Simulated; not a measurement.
Single-point calculation of CH$_{5}$O$_{2}$Si (charge +1)

The run: single-point calculation of CH$_{5}$O$_{2}$Si, charge +1. Method and program: UKS wB97X/def2-SVP.

Some settings of this run were made unusual or wrong on purpose. The geometry comes from this level: PBE0-D4/def2-TZVP. Figures and captions count atoms from 1; the log counts them from 0 in places.

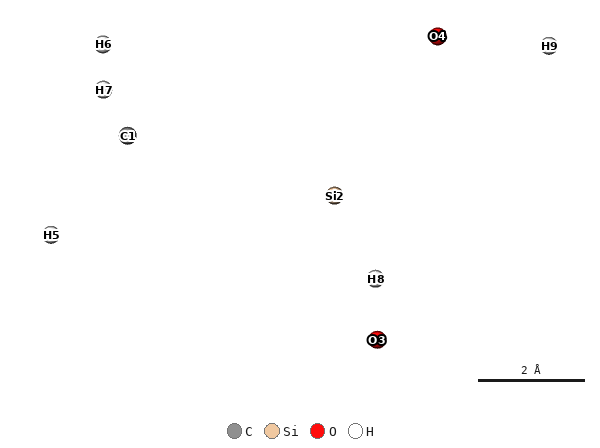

*The structure (stick view, seen on its broad side; atoms are numbered from 1 in the order of the input). Sticks are drawn by distance; a stretched bond gets none, so the picture shows separate pieces.*

## What the run reported

```csv
quantity,value
outcome,converged
total energy,−13041.8883 eV
⟨S²⟩,5.430
SCF solution under orbital rotations,stable
largest force (length of the vector),1.016 eV/Å
hardware,"4 threads of AMD EPYC, 23 GiB of memory available, shared host"
wall time,68 s (CPU time 4.3 min)
peak memory,0.38 GiB
```

## What went wrong

The input was spoiled on purpose: apart. The run converged all the same; its numbers are those of the faulty input and shouldn't be used. ⟨S²⟩ is 5.43 against 0.00 for a pure state: the solution is spin-contaminated.

## Input file
```yaml
crystal:
  periodic: [false, false, false]
  atoms:
    - {symbol: C, position_ang: [0.537583, 2.707029, -0.198612]}
    - {symbol: Si, position_ang: [-0.598551, -1.135510, 0.539393]}
    - {symbol: O, position_ang: [0.060927, -2.128461, 3.971113]}
    - {symbol: O, position_ang: [0.983817, -3.153517, -1.993889]}
    - {symbol: H, position_ang: [-0.552503, 4.213196, 1.318832]}
    - {symbol: H, position_ang: [-0.032078, 3.310025, -2.453242]}
    - {symbol: H, position_ang: [2.915021, 2.935037, 0.060430]}
    - {symbol: H, position_ang: [-3.859280, -1.604398, 0.609642]}
    - {symbol: H, position_ang: [0.739984, -5.245260, -1.891063]}
basis:
  gaussian: {orbitals: def2-SVP}
total_charge: 1
magnetization: {spin_polarized: true, initial_magnetization: 0}
hamiltonian: {xc: {name: wB97X}}
output: {forces: true}
```

Launched with:
```bash
dft run in.yaml --threads 4 --pin off --events-out ev --progress --plain --max-ram 10444MiB
```

## What the program printed
```
Functional definition: wB97X
  name "wB97X"
  cite "Chai & Head-Gordon, J. Chem. Phys. 128, 084106 (2008) doi:10.1063/1.2834918"
  cite "Becke, J. Chem. Phys. 107, 8554 (1997) doi:10.1063/1.475007"
  parameter omega = 0.3/bohr
  parameter cx = 0.157706
  parameter cx1 = 0.726479
  parameter cx2 = 1.04760
  parameter cx3 = -5.70635
  parameter cx4 = 13.2794
  parameter css1 = -4.33879
  parameter css2 = 18.2308
  parameter css3 = -31.7430
  parameter css4 = 17.2901
  parameter cos1 = 2.37031
  parameter cos2 = -11.3995
  parameter cos3 = 6.58405
  parameter cos4 = -3.78132
  # The coefficients of nought are those of the uniform gas.
  exchange = spin_sum(e_x_unif_sr(omega)*poly(b97_u_x, 1 - cx, cx1, cx2, cx3, cx4)) + cx*exact_x_sr(omega)
      + exact_x_lr(omega)
  correlation = spin_sum(e_c_pw_same_spin*poly(b97_u_same, 1, css1, css2, css3, css4))
      + integral(e_c_pw_opposite_spin*poly(b97_u_opposite, 1, cos1, cos2, cos3, cos4))
831 factors; integrals over basis functions are off by at most 1.0e-3 eV
246 factors; integrals over basis functions are off by at most 8.5e-5 eV
mean field evaluation 1: about -12961.7929 eV, gradient 9.6e1 eV
mean field evaluation 2: about -12070.1103 eV, gradient 1.3e2 eV
mean field evaluation 4: about -12731.7049 eV, gradient 1.2e2 eV
mean field evaluation 8: about -13025.4302 eV, gradient 1.8e1 eV
mean field evaluation 16: about -13030.7195 eV, gradient 5.6e-1 eV
mean field evaluation 32: about -13040.9125 eV, gradient 4.4e-1 eV
mean field evaluation 64: about -13040.9473 eV, gradient 6.5e-6 eV
mean field evaluation 96: about -13041.7709 eV, gradient 3.0e-6 eV
mean field evaluation 128: about -13038.7651 eV, gradient 1.1e1 eV
mean field evaluation 160: about -13041.7829 eV, gradient 1.8e0 eV
mean field evaluation 192: about -13041.3091 eV, gradient 9.3e-3 eV
mean field -13041.88835621 eV, -479.2805569815 hartree, gradient 4.0e-6 eV, S^2 5.429588; 10 other end points of the search recorded, 0 dependent functions left out
the calculation of the forces begins
reference -13041.88834704 eV, -479.2805566442 hartree; 20, 20 occupied and 65, 65 virtual orbitals, 831 factors
Total energy: -13041.88834704 eV, -479.2805566442 hartree
Atom 0 at     0.537583     2.707029    -0.198612 Å, force     0.164595     0.282731     0.187377 eV/Å
Atom 1 at    -0.598551    -1.135510     0.539393 Å, force     0.126287    -0.093924    -0.026693 eV/Å
Atom 2 at     0.060927    -2.128461     3.971113 Å, force    -0.066162     0.075018    -0.264448 eV/Å
Atom 3 at     0.983817    -3.153517    -1.993889 Å, force    -0.269360    -0.798680     0.272733 eV/Å
Atom 4 at    -0.552503     4.213196     1.318832 Å, force     0.283921    -0.368948    -0.407020 eV/Å
Atom 5 at    -0.032078     3.310025    -2.453242 Å, force     0.085293    -0.093792     0.355641 eV/Å
Atom 6 at     2.915021     2.935037     0.060430 Å, force    -0.604567    -0.037646    -0.081002 eV/Å
Atom 7 at    -3.859280    -1.604398     0.609642 Å, force     0.177344     0.025359    -0.007227 eV/Å
Atom 8 at     0.739984    -5.245260    -1.891063 Å, force     0.102650     1.009882    -0.029359 eV/Å
Dipole moment:    -0.632947    -0.296418    -0.076409 e Å
```
